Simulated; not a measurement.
# Charge state −2 of Li_Sb in Li5SbO5 (C2/m), part 2 of 2

One charge state (−2) of a antisite in Li5SbO5 (C2/m), run in a cell of 88 host atoms with 1 Sb taken out and 1 Li put in.

Plane-wave PAW DFT, PBEsol and r2SCAN; relaxation and single points of a defect supercell at fixed charge in a uniform background.

So far: The starting structure; Relaxing the atoms, PBEsol.

## Step 3: Single point

Level of this step: plane-wave PAW DFT, PBEsol; single point of a charged defect supercell on the structure relaxed with PBEsol.

Defect states can disperse in a cell of this size, so the energy is taken again at a 2×2×2 shifted mesh, on the relaxed structure. This run also reports how far each state near the gap is spread, and the spin density at the nuclei.

The sampling is now a 2×2×2 shifted mesh.

qm2_M2.point/input.yaml reads:

```yaml
crystal:
  checkpoint: "../qm2_M2.relax.run"
  host: checkpoint
total_charge: -2
basis:
  ecutwfc: 420
  xc_grid: 2
hamiltonian:
  xc: pbesol
kpoints:
  mp_grid: { grid: [2, 2, 2], shift: [0.5, 0.5, 0.5] }
magnetization:
  spin_polarized: true
  initial_magnetization: 2
  spin_locking: { lock_magnetization: hard }
scf:
  occupations: { method: fermi_dirac, width: 0.01 }
  max_iter: 80
output:
  forces: true
  eigenvalues: true
  charged_corrections:
    epsilon: [3.28, 3.42, 3.24]
    static_epsilon: [[14.06, 0.0, 0.71], [0.0, 11.71, 0.0], [0.71, 0.0, 10.3]]
    defect_position: [0.5, 0.5, 0.5]
  eigenstates: { localisation: true }
  populations: true
  efg: {}
  band_densities: [{ bands: [v1, v1] }, { bands: [c1, c1] }]
  write_density: true
  write_potential: true
  volumetric_format: npy
checkpoint:
  read: "../qm2_M2.relax.run"
  write: "../qm2_M2.point.run"
  compress: false
  write_wavefunctions: false
  write_every: 100000
```

The run is started by

```
$ dft run input.yaml --threads 4 --pin off --max-ram 7536MiB --backend cpu --events-out ev --progress --plain --runs-dir out
```

Numbers of over 12 decimals in the logs are rounded to 6 here.

The log of the run:

```text
[...]
crystal.checkpoint: the structure is that of <dir>, a `relax` run, at its step 14: its result, under pbesol at a charge of -2 e; 88 atoms read, 0 with a starting moment; crystal.structure_sha256 for this input is
Sb: output.efg is read without spin–orbit coupling, which moves field gradients at and beside such atoms by some per cent and up to a factor of two; PAW files take it under magnetization.noncollinear and magnetization.spin_orbit
[...]
Crystal: 88 atoms, lattice volume = 855.080 Å³
Basis set: ecut = 420 eV, 16739 PW (Γ), exchange–correlation on 144×144×160 points (8 copies of the dense FFT grid, shifted against one another)
Bands: 324, of which v1, the nominal top of the filled ones, is band 235 counted from 1 (234 counted from 0)
Symmetry: 1 space group operations
[...]
k-points: 4 of 8 (time reversal used)
[...]
Stability of the state it starts from, as read at its close in the collinear treatment: not read negative (Ritz values of 1 − χ₀K, real part plus size of imaginary part, from 0.94 to 1.0, by its mixing steps under no symmetry); [...]
Starting moments: Σ|m| = 2 μB on 88 of 88 sites; this step starts from the density that it was given
[...]
iter 1 solved again at ethr=1.31e-6 eV; its pass at ethr=3.10e-3 eV (dr2=6.15e-3 eV) is discarded
[...]
SCF iter   9: F=-75662.423816 eV  HF=-75662.423816 eV  |F-HF|=8.00e-10  |Δ(HF+E_count)|=   3.27e-9  Δρ=1.79e-6 (↑1.14e-6 ↓1.79e-6)  dr2=7.36e-8  dr2_m=3.34e-9  M=2.000 μB ∫|m|=2.189 μB  ethr=2.13e-11  ⟨swp⟩=17.0  Hψ=19423  notcnv=0
SCF 1 converged in 9 iterations: F = -75662.423816 eV  dr2 = 7.36e-8
[...]
SCF converged after 9 iterations
[...]
Magnetization: 2.0000 μB (236.0000 up, 234.0000 down)
Absolute magnetization: 2.1893 μB (∫|ρ↑−ρ↓|, with the PAW one-centre terms)
[...]
Per-site moments (μB) at R_I (Å): [(-2.104313844931899e-5, 0.768141), (-2.238460919684889e-6, 0.792890), (0.00114884, 0.790293), [... 85 left out ...]
Free energy (F): -75662.423816 eV
[...]
Internal energy: -75662.423816 eV  (E = F + TS)
E sigma→0 (E₀):  -75662.423816 eV
Entropy (-TS):   -0.000000 eV (-0.000 meV/atom)
Fermi energy:    5.208864 (↑ 6.449447, ↓ 5.208863) eV
[...]
--- Forces (eV/Å), atoms counted from 1 ---
  atom   1  Li     0.00021246    -0.00162614     0.01390226
  atom   2  Li     0.00619050    -0.00101863    -0.01040413
  atom   3  Li     0.00022385    -0.00096937     0.00653063
  [... 5 atoms left out ...]
  atom   9  O     -0.01714188     0.00353580     0.00076899
  [... 12 atoms left out ...]
  atom  22  O     -0.01367239     0.00038183    -0.02356134
  [... 14 atoms left out ...]
  atom  37  Li    -0.00505929    -0.00047515     0.01184261
  [... 3 atoms left out ...]
  atom  41  O      0.00044935    -0.00215314    -0.00039404
  [... 21 atoms left out ...]
  atom  63  O     -0.00060519     0.00318509    -0.00147881
  [... 9 atoms left out ...]
  atom  73  O      0.01370817    -0.00237448     0.02312819
  [... 7 atoms left out ...]
  atom  81  Li    -0.00090586     0.00023067    -0.00332797
  [... 1 atom left out ...]
  atom  83  Li    -0.00090617     0.00006052    -0.00158298
  [... 3 atoms left out ...]
  atom  87  O      0.01840931     0.00110685    -0.00354295
  [... 1 atom left out ...]
  max |Σ_I F_I| component: 7.00e-6 eV/Å
--- PAW observables at the nuclei: V_zz in 10²¹ V/m², potentials from the cell's mean, atoms counted from 1 ---
  [... 4 lines on atoms farther from the defect left out ...]
  atom   3  Li V_zz =    -0.056660   η = 0.8598   by run symmetry: allowed
            electrostatic potential = -169.469812 V   contact ρ = 93.162561 e/Å³   contact ρ_s (e/Å³): all electrons +0.011419, valence +0.011386
  [... 10 lines on atoms farther from the defect left out ...]
  atom   9  O  V_zz =   +12.620210   η = 0.0045   by run symmetry: allowed
[...]
atom  22  O  V_zz =   +11.842551   η = 0.0991   by run symmetry: allowed
[...]
atom  37  Li V_zz =    +0.209857   η = 0.6580   by run symmetry: allowed
[...]
atom  41  O  V_zz =    +7.185229   η = 0.2227   by run symmetry: allowed
[...]
atom  63  O  V_zz =    +7.184761   η = 0.2214   by run symmetry: allowed
[...]
atom  73  O  V_zz =   +11.837746   η = 0.1000   by run symmetry: allowed
[...]
atom  81  Li V_zz =    -0.057017   η = 0.8606   by run symmetry: allowed
[...]
atom  83  Li V_zz =    -0.114321   η = 0.2621   by run symmetry: allowed
[...]
atom  87  O  V_zz =   +12.623713   η = 0.0055   by run symmetry: allowed
[...]
--- Charged-cell corrections in eV (Makov–Payne, q = -2.000 e, ε = [3.280, 3.420, 3.240] of the electrons, [[14.060, 0.000, 0.710], [0.000, 11.710, 0.000], [0.710, 0.000, 10.300]] with the ions) ---
[...]
F Makov-Payne    = n/a  (the rows are of the electrons' constant alone; dft place-levels tells what screens the charge)
[...]
--- Band table (eV; the first three rows and the last of 8) ---
[...]
[... further k-points left out ...]
--- Löwdin populations: 88 sites ---
  site symbol       q [e]    m [muB]
     0     Li      2.2677    -0.0000
     1     Li      2.2529    -0.0002
     2     Li      2.2709    -0.0009
  [... 5 atoms left out ...]
     8      O      7.0228     0.4886
  [... 12 atoms left out ...]
    21      O      7.0512     0.4573
  [... 14 atoms left out ...]
    36     Li      2.2743    -0.0025
  [... 3 atoms left out ...]
    40      O      7.0510     0.0128
  [... 21 atoms left out ...]
    62      O      7.0511     0.0127
  [... 9 atoms left out ...]
    72      O      7.0513     0.4570
  [... 7 atoms left out ...]
    80     Li      2.2709    -0.0009
  [... 1 atom left out ...]
    82     Li      2.2731    -0.0113
  [... 3 atoms left out ...]
    86      O      7.0226     0.4889
  [... 1 atom left out ...]
  spilling = 0.009840 (of n_electrons = 470.000000)
--- Band densities, each state counted as filled ---
  window                                       electrons  max residual (eV)  cut levels
  bands: [v1, v1]                    1.000000 + 1.000000             1.8e-5           0
  bands: [c1, c1]                    1.000000 + 1.000000             1.7e-5           0
```

It took 4.1 min on 4 threads of Arm Neoverse V2, shared host; peak memory 5.5 GiB.

Reading the cycles: dr2 is the Hartree energy of the density residual (eV), the measure of convergence; HF is the Harris–Foulkes estimate of the energy, which meets the free energy F at convergence.

Under PBEsol at a 2×2×2 shifted mesh the largest force component on this structure is 0.04 eV/Å.

From eigenstates.tsv, first k-point; energies on the run's zero. The participation number counts the atoms that a state is spread over, of 88; bands count from 0.

| spin | band | energy (eV) | occupation | participation | largest share on | share |
| --- | --- | --- | --- | --- | --- | --- |
| down | 228 | 4.603 | 1.00 | 7.8 | O87 | 0.22 |
| down | 229 | 4.629 | 1.00 | 12.8 | O41 | 0.14 |
| down | 230 | 4.712 | 1.00 | 11.8 | O73 | 0.15 |
| down | 231 | 4.805 | 1.00 | 10.8 | O22 | 0.16 |
| down | 232 | 4.894 | 1.00 | 13.8 | O63 | 0.12 |
| down | 233 | 5.048 | 1.00 | 8.4 | O41 | 0.21 |
| down | 234 | 5.342 | 0.00 | 6.1 | O9 | 0.22 |
| down | 235 | 5.395 | 0.00 | 6.9 | O87 | 0.20 |
| down | 236 | 8.088 | 0.00 | 45.9 | Sb50 | 0.05 |
| down | 237 | 8.420 | 0.00 | 31.4 | Sb6 | 0.07 |
| down | 238 | 8.606 | 0.00 | 33.0 | Sb50 | 0.07 |
| up | 230 | 4.433 | 1.00 | 25.0 | O22 | 0.08 |
| up | 231 | 4.454 | 1.00 | 19.5 | O19 | 0.10 |
| up | 232 | 4.510 | 1.00 | 29.0 | O66 | 0.06 |
| up | 233 | 4.605 | 1.00 | 15.8 | O22 | 0.13 |
| up | 234 | 4.777 | 1.00 | 13.7 | O63 | 0.15 |
| up | 235 | 4.965 | 1.00 | 7.9 | O41 | 0.23 |
| up | 236 | 8.072 | 0.00 | 45.5 | Sb50 | 0.06 |
| up | 237 | 8.408 | 0.00 | 30.8 | Sb6 | 0.07 |
| up | 238 | 8.598 | 0.00 | 33.2 | Sb50 | 0.07 |
| up | 239 | 9.581 | 0.00 | 42.3 | Li2 | 0.06 |
| up | 240 | 9.603 | 0.00 | 55.4 | Li2 | 0.04 |

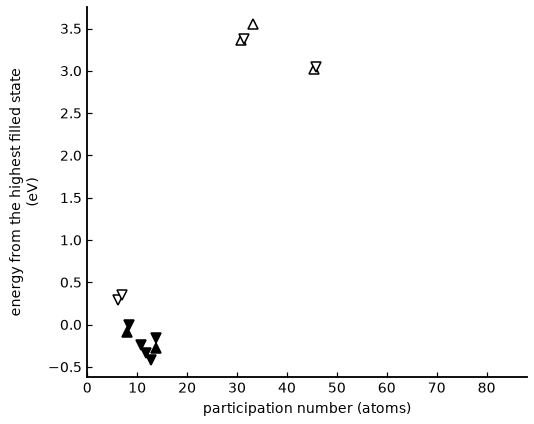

States next to the filling edge at the first k-point: energy against spread. Filled marks are occupied, open marks empty; triangles up and down are the spins.

Under PBEsol at the first k-point of a 2×2×2 shifted mesh, the highest filled state is spin down, spread over 8 of 88 atoms, and the lowest empty one, 0.29 eV above it, is spin down, spread over 6 of 88 atoms.

Valence electrons by atom (Löwdin), nearest atoms first, with the excess over far atoms of the same element, which can also hold differences between inequivalent host sites (the log counts sites from 0):

| atom | distance from the centre (Å) | electrons | excess |
| --- | --- | --- | --- |
| Li83 | 0.01 | 2.273 | 0.010 |
| O9 | 2.01 | 7.023 | -0.012 |
| O87 | 2.01 | 7.023 | -0.012 |
| O22 | 2.05 | 7.051 | 0.016 |
| O73 | 2.05 | 7.051 | 0.016 |
| O41 | 2.08 | 7.051 | 0.016 |
| O63 | 2.09 | 7.051 | 0.016 |
| Li3 | 2.49 | 2.271 | 0.008 |

The largest moments in the atoms' spheres: O87 0.39, O9 0.39, O22 0.36, O73 0.36, O66 0.01, O29 0.01 μB.

Isotropic hyperfine couplings from the contact spin densities (Fermi contact term with core polarisation, no dipolar part), the largest:

| atom | isotope | distance from the centre (Å) | contact spin density (e/Å³) | A (MHz) |
| --- | --- | --- | --- | --- |
| Sb17 | 121Sb | 4.02 | -0.214 | -17.1 |
| O87 | 17O | 2.01 | 0.310 | -13.9 |
| O9 | 17O | 2.01 | 0.309 | -13.9 |
| O22 | 17O | 2.05 | 0.274 | -12.3 |
| O73 | 17O | 2.05 | 0.273 | -12.3 |
| Li83 | 7Li | 0.01 | -0.0507 | -6.5 |
| Li67 | 7Li | 3.96 | 0.0424 | 5.5 |
| Li16 | 7Li | 3.96 | 0.0424 | 5.5 |
| Sb72 | 121Sb | 5.80 | -0.0674 | -5.4 |
| Sb61 | 121Sb | 5.24 | -0.0601 | -4.8 |

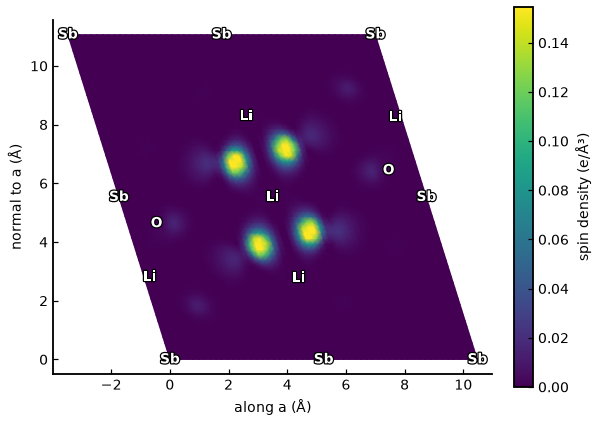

Spin density in the ac plane at fractional y = 0.500, through the centre, with atoms of Li and Sb and O within 0.45 Å of it.

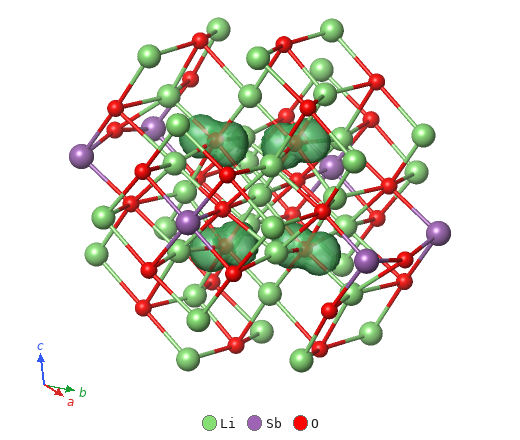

Surface of spin density = 0.051 e/Å³, which holds about 70 % of the integral of its size. Atoms within 5.5 Å of the centre are drawn.

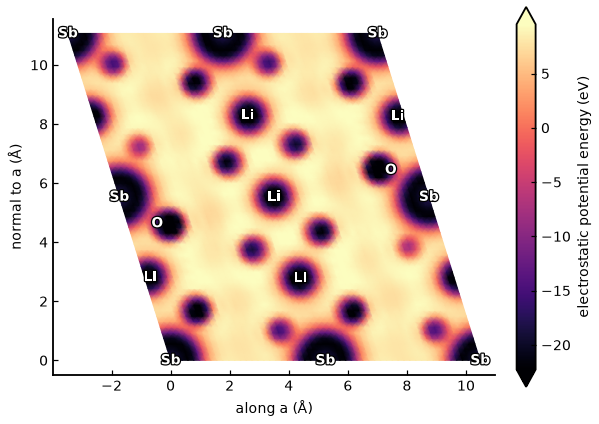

Electrostatic potential energy in the ac plane at fractional y = 0.500, through the centre, with atoms of Li and Sb and O within 0.45 Å of it. With pseudopotentials it is smooth inside the atoms' cores, unlike the true potential.

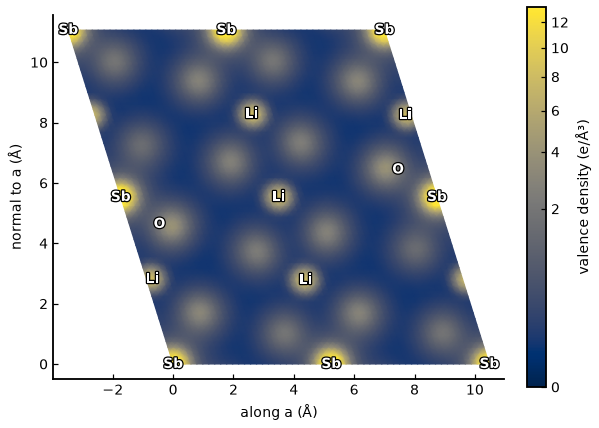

Valence density in the ac plane at fractional y = 0.500, through the centre, with atoms of Li and Sb and O within 0.45 Å of it. It is the smooth field of the valence electrons, not physical close to the nuclei. The colour scale is stretched toward low values.

## Step 4: Single point, r2SCAN

r2SCAN on the same structure is run to see how far the result rests on the functional, though not on the errors that semilocal functionals share; the sampling changes too, to one point at (¼, ¼, ¼), so differences hold both changes.

The sampling is now one point at (¼, ¼, ¼).

qm2_M2.r2scan/input.yaml reads:

```yaml
crystal:
  checkpoint: "../qm2_M2.relax.run"
  host: checkpoint
total_charge: -2
basis:
  ecutwfc: 500
  xc_grid: 2
hamiltonian:
  xc: r2scan
kpoints:
  mp_grid: { grid: [1, 1, 1], shift: [0.25, 0.25, 0.25] }
magnetization:
  spin_polarized: true
  initial_magnetization: 2
  spin_locking: { lock_magnetization: hard }
scf:
  occupations: { method: fermi_dirac, width: 0.01 }
  max_iter: 80
output:
  forces: true
  eigenvalues: true
  charged_corrections:
    epsilon: [3.28, 3.42, 3.24]
    static_epsilon: [[14.06, 0.0, 0.71], [0.0, 11.71, 0.0], [0.71, 0.0, 10.3]]
    defect_position: [0.5, 0.5, 0.5]
checkpoint:
  write: "../qm2_M2.r2scan.run"
  compress: false
  write_wavefunctions: false
  write_every: 100000
```

The log of the run:

```text
[...]
Warning: This run holds its total moment fixed (magnetization.spin_locking.lock_magnetization: hard) and mixes its density by anderson or broyden (scf.mixing.algorithm, typed or taken by auto). [...]
[...]
Crystal: 88 atoms, lattice volume = 855.080 Å³
Basis set: ecut = 500 eV, 21709 PW (Γ), exchange–correlation on 160×160×180 points (8 copies of the dense FFT grid, shifted against one another)
Bands: 324, of which v1, the nominal top of the filled ones, is band 235 counted from 1 (234 counted from 0)
Symmetry: 1 space group operations
[...]
k-points: 1
[...]
Starting moments: Σ|m| = 2 μB on 4 of 88 sites
[...]
--- Forces (eV/Å), atoms counted from 1 ---
  atom   1  Li    -0.02518954     0.00411669    -0.03004867
  atom   2  Li     0.00585921     0.00242386    -0.00602830
  atom   3  Li    -0.00255498    -0.00048090     0.01060521
  [... 5 atoms left out ...]
  atom   9  O      0.06785808     0.00439309     0.00164267
  [... 12 atoms left out ...]
  atom  22  O      0.04848370     0.00001307     0.02347093
  [... 14 atoms left out ...]
  atom  37  Li     0.00043879     0.00595731    -0.01143920
  [... 3 atoms left out ...]
  atom  41  O     -0.00019854     0.25132963    -0.00126047
  [... 21 atoms left out ...]
  atom  63  O      0.00001261    -0.24982845    -0.00106069
  [... 9 atoms left out ...]
  atom  73  O     -0.04869060    -0.00211798    -0.02402743
  [... 7 atoms left out ...]
  atom  81  Li     0.00133844    -0.00035776    -0.00648996
  [... 1 atom left out ...]
  atom  83  Li    -0.00091335     0.00036409    -0.00109257
  [... 3 atoms left out ...]
  atom  87  O     -0.06590810     0.00060029    -0.00441494
  [... 1 atom left out ...]
  max |Σ_I F_I| component: 7.55e-4 eV/Å
[...]
--- Band table (eV) ---
[...]
[key lines of the parts left out:]
SCF converged after 18 iterations
Magnetization: 2.0000 μB (236.0000 up, 234.0000 down)
Free energy (F): -76705.465255 eV
Fermi energy:    5.202019 (↑ 6.562557, ↓ 5.202015) eV
```

The job ended after 2 min (4 threads; peak memory 4 GiB).

Under r2SCAN at one point at (¼, ¼, ¼) the largest force component on this structure is 0.25 eV/Å, so it isn't at rest in these settings. Filled and empty levels lie 0.85 eV apart, against 0.28 eV under PBEsol at the same k-points.

The largest moments in the atoms' spheres: O87 0.43, O9 0.43, O22 0.38, O73 0.38, O66 0.01, O29 0.01 μB.

## Step 5: What came out

```json
{
 "charge": "−2",
 "total moment": "2.00 μB, locked in the input",
 "energy gained in the first finished relaxation of this state as set up": "3.34 eV, from the randomly displaced start",
 "largest displacement from the ideal sites (PBEsol)": "0.37 Å",
 "neighbours of Li83 (PBEsol)": "O 2.01, O 2.01, O 2.05, O 2.05, O 2.09, O 2.09 Å",
 "move of Li83 off its site": "0.00 Å",
 "highest filled state at the first k-point": "spin down, spread over 8 of 88 atoms",
 "lowest empty state at the first k-point": "0.29 eV above it, spin down, spread over 6 of 88 atoms",
 "largest moment in an atom's sphere": "0.43 μB on O87; 1 other comes within a tenth of that",
 "largest contact hyperfine coupling": "-17.1 MHz (121Sb, Sb17)"
}
```

What this shows: At charge −2 the cell relaxes by 3.34 eV from its start (a figure that depends in part on that start) in its first finished relaxation; after the last one (PBEsol) atoms stand up to 0.37 Å from the ideal sites; at the first k-point the highest filled state is spread over 8 of 88 atoms and the lowest empty one lies 0.29 eV above it. The energy fell by 3.337 eV from the randomly displaced start; against the sites as typed, O19 ends farthest off, by 0.37 Å, once the mean shift is taken out. What this leaves open: the images are only 8.1 Å apart; PBEsol makes the gap too small and tends to spread out bound carriers; spin–orbit coupling, which can matter with heavy atoms, is left out.

[Logs are printed without paths, hosts, clocks, repeated set-up lines and the standing remarks that a program may print on its own settings, such as how far it seeks lower states.]

[Hosts, paths, dates, database ids (printed as entryN), source tags and the programs' standing remarks are cut or masked in the printed files.]

[A defect's name tells the site on which it was built; relaxed atoms can leave that site.]

[For some hosts the program warned that the k-mesh of the response run may be too coarse for force constants and the static dielectric constant; such warnings are not shown here.]
